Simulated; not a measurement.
# YIn₅Rh seen along its three axes

YIn₅Rh, tetragonal, space group P4/mmm (No. 123), a = 4.599 Å and c = 7.372 Å. The picture shows the structure after relaxing cell and atoms with PBEsol.

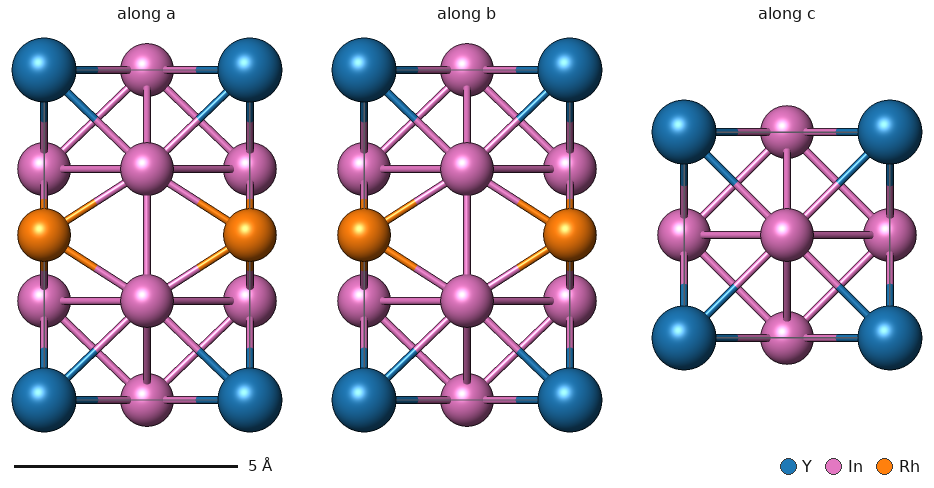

Down c the outline of the cell is a square, 4.60 Å on a side. The other two views show the cell's height c = 7.37 Å.

Atoms that lie behind one another merge in such a view: the 22 balls drawn show at 14 places down a, 14 places down b and 9 places down c.

The run (cell relaxation, PBEsol, YIn5Rh, 7 atoms, k-mesh 6×6×4, cutoff 1197.3 eV) took 60 s on 8 threads of Arm Neoverse V1, shared host.
